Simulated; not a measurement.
**C2H6F3NZr: a spread of methods and bases**

Aim: run C2H6F3NZr under a spread of inputs, and see what each costs and gives.

Method: the settings change from run to run; program: unnamed code, Gaussian basis.

### Step 1. The molecule

An earlier PBE0-D4 in a triple-zeta def2 set relaxation fixed the geometry. Zr takes a core potential in def2 sets; no spin-orbit term is included.

SMILES `C[N](C)[Zr]([F])([F])[F]`, 13 atoms, charge 0, spin multiplicity 1.

Atoms are counted from 1 here; the program's logs count them from 0.

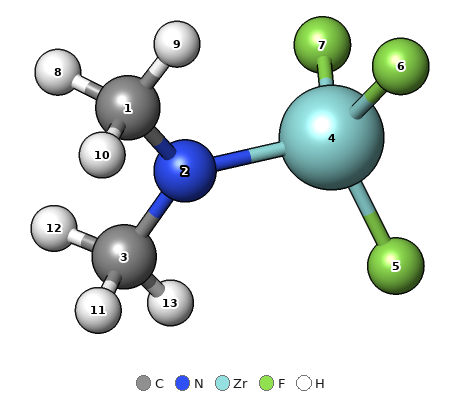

The structure; carbon grey, nitrogen blue, zirconium light teal, fluorine green, hydrogen white; atoms are numbered from 1 in the order of the file.

### Step 2. wB97M-V/cc-pVTZ-DK

Options: coordinates scaled by 0.92.

The input, in.yaml:

```yaml
crystal:
  periodic: [false, false, false]
  atoms:
    - {symbol: C, position_ang: [-0.338893, -0.117673, 1.372129]}
    - {symbol: N, position_ang: [0.076387, -0.078581, 0.109395]}
    - {symbol: C, position_ang: [0.925475, -1.055116, -0.197116]}
    - {symbol: Zr, position_ang: [-0.538933, 1.149333, -1.121908]}
    - {symbol: F, position_ang: [0.712386, 1.359440, -2.338636]}
    - {symbol: F, position_ang: [-0.983732, 2.607460, -0.246553]}
    - {symbol: F, position_ang: [-1.977309, 0.478249, -1.888802]}
    - {symbol: H, position_ang: [-0.821033, -0.981869, 1.575009]}
    - {symbol: H, position_ang: [-0.971480, 0.640511, 1.567587]}
    - {symbol: H, position_ang: [0.436460, -0.037190, 2.014651]}
    - {symbol: H, position_ang: [1.753742, -1.013908, 0.379734]}
    - {symbol: H, position_ang: [0.503636, -1.964045, -0.069272]}
    - {symbol: H, position_ang: [1.223304, -0.986611, -1.156217]}
basis:
  gaussian: {orbitals: cc-pVTZ-DK}
hamiltonian: {xc: {name: wB97M-V}}
output: {forces: true}
```

The run is started by

```sh
> dft run in.yaml --threads 2 --pin off --events-out ev --progress --plain --max-ram 32768MiB --backend cuda --devices 0, --max-vram 18GiB
```

Standard output (excerpt; [...] marks lines left out):

```text
Functional definition: wB97M-V
  name "wB97M-V"
  cite "Mardirossian & Head-Gordon, J. Chem. Phys. 144, 214110 (2016) doi:10.1063/1.4952647"
  cite "Becke, J. Chem. Phys. 107, 8554 (1997) doi:10.1063/1.475007"
  cite "Vydrov & Van Voorhis, J. Chem. Phys. 133, 244103 (2010) doi:10.1063/1.3521275"
  # Of w^i u^j: cxij and so on, Table III.
[...]
  gx(w, u) = 1 - cx + cx01*u + cx10*w
  gss(w, u) = css00 + css04*u^4 + css10*w + css20*w^2 + css43*w^4*u^3
  gos(w, u) = cos00 + cos10*w + (cos20 + cos21*u)*w^2 + (cos60 + cos61*u)*w^6
[...]
      + integral(e_c_pw_mod_opposite_spin*gos(b97_w_opposite, b97_u_opposite)) + vv10(b, c)
1925 factors; their error is unknown
420 factors; integrals over basis functions are off by at most 3.1e-5 eV
[...]
mean field -109734.91624842 eV, -4032.6837911318 hartree, gradient 3.4e-5 eV, S^2 0.000000; 0 other end points of the search recorded, 0 dependent functions left out
[...]
reference -109734.91634957 eV, -4032.6837948490 hartree; 46, 46 occupied and 295, 295 virtual orbitals, 1925 factors
Total energy: -109734.91634957 eV, -4032.6837948490 hartree
Relativity: scalar
Atom 0 at    -0.338893    -0.117673     1.372129 Å, force    -0.646324     0.112563     1.542953 eV/Å
Atom 1 at     0.076387    -0.078581     0.109395 Å, force     0.121416     0.354798    -0.107557 eV/Å
Atom 2 at     0.925475    -1.055116    -0.197116 Å, force     1.064392    -1.155676    -0.581711 eV/Å
Atom 3 at    -0.538933     1.149333    -1.121908 Å, force     0.214750     0.426930    -0.077866 eV/Å
Atom 4 at     0.712386     1.359440    -2.338636 Å, force     4.723557     0.837473    -4.604515 eV/Å
Atom 5 at    -0.983732     2.607460    -0.246553 Å, force    -1.667678     5.540528     3.278176 eV/Å
Atom 6 at    -1.977309     0.478249    -1.888802 Å, force    -5.365170    -2.528264    -2.845570 eV/Å
Atom 7 at    -0.821033    -0.981869     1.575009 Å, force    -1.797211    -3.125549     0.952469 eV/Å
Atom 8 at    -0.971480     0.640511     1.567587 Å, force    -2.387692     2.723833     0.990360 eV/Å
Atom 9 at     0.436460    -0.037190     2.014651 Å, force     2.718296     0.271348     2.540741 eV/Å
Atom 10 at     1.753742    -1.013908     0.379734 Å, force     3.130075    -0.033975     2.029624 eV/Å
Atom 11 at     0.503636    -1.964045    -0.069272 Å, force    -1.368973    -3.443305     0.420110 eV/Å
Atom 12 at     1.223304    -0.986611    -1.156217 Å, force     1.260560     0.019296    -3.537215 eV/Å
Dipole moment:     0.193665    -0.255502     0.309893 e Å
```

Run time: 18 s. Hardware: 1 × H100 (card shared with other runs) with 2 threads of AMD EPYC 7R13, shared host; peak host memory 1.1 GiB.

Largest force 6.650 eV/Å, dipole 2.14 D.

### Step 3. PBE0/def2-TZVP

Options: a point charge of 0.50 e beside it, D4 dispersion, high accuracy, the search for lower states set to light.

The input, in.yaml:

```yaml
crystal:
  periodic: [false, false, false]
  atoms:
    - {symbol: C, position_ang: [-0.368362, -0.127905, 1.491444]}
    - {symbol: N, position_ang: [0.083029, -0.085414, 0.118908]}
    - {symbol: C, position_ang: [1.005951, -1.146865, -0.214256]}
    - {symbol: Zr, position_ang: [-0.585797, 1.249275, -1.219465]}
    - {symbol: F, position_ang: [0.774332, 1.477652, -2.541996]}
    - {symbol: F, position_ang: [-1.069274, 2.834195, -0.267992]}
    - {symbol: F, position_ang: [-2.149249, 0.519836, -2.053046]}
    - {symbol: H, position_ang: [-0.892428, -1.067249, 1.711966]}
    - {symbol: H, position_ang: [-1.055957, 0.696208, 1.703899]}
    - {symbol: H, position_ang: [0.474413, -0.040424, 2.189838]}
    - {symbol: H, position_ang: [1.906241, -1.102074, 0.412754]}
    - {symbol: H, position_ang: [0.547430, -2.134832, -0.075295]}
    - {symbol: H, position_ang: [1.329679, -1.072403, -1.256758]}
basis:
  gaussian: {orbitals: def2-TZVP, point_charges: [{charge: 0.50, position_ang: [6.610, -0.364, -0.979]}]}
hamiltonian: {xc: {name: PBE0}, dispersion: d4}
accuracy: high
scf: {lower_state_search: light}
```

The run is started by

```sh
> dft run in.yaml --threads 2 --pin off --events-out ev --progress --plain --max-ram 32768MiB --backend cpu
```

Standard output:

```text
Functional definition: PBE0
  name "PBE0"
  cite "Adamo & Barone, J. Chem. Phys. 110, 6158 (1999) doi:10.1063/1.478522"
  cite "Perdew, Burke & Ernzerhof, Phys. Rev. Lett. 77, 3865 (1996) doi:10.1103/PhysRevLett.77.3865"
  parent pbe
  parameter a = 0.25
  parameter kappa = 0.804
  parameter beta = 0.06672455060314922
  exchange = (1 - a)*pbe_x(kappa = kappa, mu = beta*pi^2/3) + a*exact_x
  correlation = pbe_c(beta = beta)
4804 factors; integrals over basis functions are off by at most 4.7e-8 eV
mean field evaluation 1: about -13078.1432 eV, gradient 9.1e1 eV
mean field evaluation 2: about -13014.3884 eV, gradient 2.1e2 eV
mean field evaluation 4: about -13092.9405 eV, gradient 1.1e1 eV
mean field evaluation 8: about -13093.3457 eV, gradient 1.4e0 eV
mean field evaluation 16: about -13093.3494 eV, gradient 4.0e-4 eV
mean field -13093.34941892 eV, -481.1717161542 hartree, gradient 6.8e-8 eV, S^2 0.000000; 0 other end points of the search recorded, 0 dependent functions left out
reference -13093.34942485 eV, -481.1717163723 hartree; 32, 32 occupied and 230, 230 virtual orbitals, 4804 factors
Total energy: -13093.59466305 eV, -481.1807287097 hartree
```

Run time: 31 s. Hardware: 2 threads of AMD EPYC 7R13, shared host; peak memory 2.1 GiB.

### Step 4. r2SCAN50/x2c-TZVPPall

Set apart from the defaults: charge -1, multiplicity 2, a grid of angular degree 47, D3(BJ) dispersion, high accuracy.

in.yaml, as its differences from that of step 3:

```diff
@@ -17,5 +17,7 @@
 basis:
-  gaussian: {orbitals: def2-TZVP, point_charges: [{charge: 0.50, position_ang: [6.610, -0.364, -0.979]}]}
-hamiltonian: {xc: {name: PBE0}, dispersion: d4}
+  gaussian: {orbitals: x2c-TZVPPall, final_grid: {core_spheres: 20, valence_spheres: 16, degree: 47}}
+total_charge: -1
+magnetization: {spin_polarized: true, initial_magnetization: 1}
+hamiltonian: {xc: {name: r2SCAN50}, dispersion: d3bj}
 accuracy: high
-scf: {lower_state_search: light}
+output: {forces: true}
```

The run is started by

```sh
> dft run in.yaml --threads 2 --pin off --events-out ev --progress --plain --max-ram 32768MiB --backend cuda --devices 0, --max-vram 18GiB
```

Standard output (excerpt; [...] marks lines left out):

```text
Warning: the engine holds no damping parameters fitted to this dispersion correction and functional, so the run takes those fitted to r2scan50 beside the three-body term, which d3bj leaves out (hamiltonian.dispersion, under Limitations)
Functional definition: r2SCAN50
  name "r2SCAN50"
  cite "Bursch, Neugebauer, Ehlert & Grimme, J. Chem. Phys. 156, 134105 (2022) doi:10.1063/5.0086040"
  cite "Furness, Kaplan, Ning, Perdew & Sun, J. Phys. Chem. Lett. 11, 8208 (2020) doi:10.1021/acs.jpclett.0c02405"
  cite "Furness, Kaplan, Ning, Perdew & Sun, J. Phys. Chem. Lett. 11, 9248 (2020) doi:10.1021/acs.jpclett.0c03077"
  parent r2scan
[...]
6096 factors; integrals over basis functions are off by at most 1.7e-7 eV
[...]
mean field -109741.78851629 eV, -4032.9363423179 hartree, gradient 2.9e-8 eV, S^2 0.753195; 12 other end points of the search recorded, 0 dependent functions left out
[...]
Atom 2 at     1.005951    -1.146865    -0.214256 Å, force    -0.400226     0.306465     0.487359 eV/Å
Atom 3 at    -0.585797     1.249275    -1.219465 Å, force    -1.122582    -0.709662    -0.497868 eV/Å
Atom 4 at     0.774332     1.477652    -2.541996 Å, force     2.114242     0.678624    -1.634098 eV/Å
Atom 5 at    -1.069274     2.834195    -0.267992 Å, force    -0.260975     2.427982     1.292732 eV/Å
Atom 6 at    -2.149249     0.519836    -2.053046 Å, force    -1.485437    -0.897681    -0.665836 eV/Å
Atom 7 at    -0.892428    -1.067249     1.711966 Å, force     0.043634     0.036501     0.179302 eV/Å
Atom 8 at    -1.055957     0.696208     1.703899 Å, force     0.253084    -0.241180    -0.188446 eV/Å
Atom 9 at     0.474413    -0.040424     2.189838 Å, force    -0.117367    -0.085621     0.118060 eV/Å
Atom 10 at     1.906241    -1.102074     0.412754 Å, force     0.012498    -0.181932    -0.042784 eV/Å
Atom 11 at     0.547430    -2.134832    -0.075295 Å, force     0.176868    -0.062349     0.013959 eV/Å
Atom 12 at     1.329679    -1.072403    -1.256758 Å, force    -0.177975     0.078098     0.346755 eV/Å
Dipole moment:     0.167060    -0.216805     0.265029 e Å
```

It took 61 s on 1 × H100 (card shared with other runs) with 2 threads of AMD EPYC 7R13, shared host; peak host memory 1.6 GiB.

Largest force 2.763 eV/Å, ⟨S²⟩ 0.753.

### Step 5. PBE-QIDH/def2-SVPD

in.yaml, as its differences from that of step 4:

```diff
@@ -17,7 +17,4 @@
 basis:
-  gaussian: {orbitals: x2c-TZVPPall, final_grid: {core_spheres: 20, valence_spheres: 16, degree: 47}}
-total_charge: -1
-magnetization: {spin_polarized: true, initial_magnetization: 1}
-hamiltonian: {xc: {name: r2SCAN50}, dispersion: d3bj}
-accuracy: high
+  gaussian: {orbitals: def2-SVPD}
+hamiltonian: {xc: {name: PBE-QIDH}}
 output: {forces: true}
```

The run is started by

```sh
> dft run in.yaml --threads 2 --pin off --events-out ev --progress --plain --max-ram 32768MiB --backend cpu
```

Standard output (excerpt; [...] marks lines left out):

```text
Functional definition: PBE-QIDH
  name "PBE-QIDH"
  cite "Brémond, Sancho-García, Pérez-Jiménez & Adamo, J. Chem. Phys. 141, 031101 (2014) doi:10.1063/1.4890314"
  cite "Perdew, Burke & Ernzerhof, Phys. Rev. Lett. 77, 3865 (1996) doi:10.1103/PhysRevLett.77.3865"
[...]
2056 factors; integrals over basis functions are off by at most 1.0e-3 eV
[...]
mean field -13059.91541641 eV, -479.9430392246 hartree, gradient 7.5e-6 eV, S^2 0.000000; 0 other end points of the search recorded, 0 dependent functions left out
6 core orbitals not correlated: weight in the atoms' cores, before any rotation towards them, 1.000 or more for the frozen orbitals, at most 0.000 for the correlated occupied ones
reference -13059.91543433 eV, -479.9430398831 hartree; 26, 26 occupied and 179, 179 virtual orbitals, 2056 factors
second order -41.63613564 eV of doubles, -0.00000000 eV of singles
[...]
Atom 3 at    -0.585797     1.249275    -1.219465 Å, force     0.071502    -0.166138     0.156833 eV/Å
Atom 4 at     0.774332     1.477652    -2.541996 Å, force     0.165168     0.015718    -0.145954 eV/Å
Atom 5 at    -1.069274     2.834195    -0.267992 Å, force    -0.052744     0.175998     0.122873 eV/Å
Atom 6 at    -2.149249     0.519836    -2.053046 Å, force    -0.175816    -0.075863    -0.097554 eV/Å
Atom 7 at    -0.892428    -1.067249     1.711966 Å, force    -0.030675    -0.058759    -0.002455 eV/Å
Atom 8 at    -1.055957     0.696208     1.703899 Å, force    -0.058557     0.068118     0.015746 eV/Å
Atom 9 at     0.474413    -0.040424     2.189838 Å, force     0.060993     0.007358     0.032623 eV/Å
Atom 10 at     1.906241    -1.102074     0.412754 Å, force     0.051287     0.014570     0.044701 eV/Å
Atom 11 at     0.547430    -2.134832    -0.075295 Å, force    -0.041026    -0.051177     0.010310 eV/Å
Atom 12 at     1.329679    -1.072403    -1.256758 Å, force     0.024523     0.006397    -0.087606 eV/Å
Dipole moment:     0.262757    -0.378026     0.439098 e Å
```

It took 32 s on 2 threads of AMD EPYC 7R13, shared host; peak memory 0.87 GiB.

Largest force 0.239 eV/Å, dipole 3.06 D.

(Part 1 of 2 ends here.)
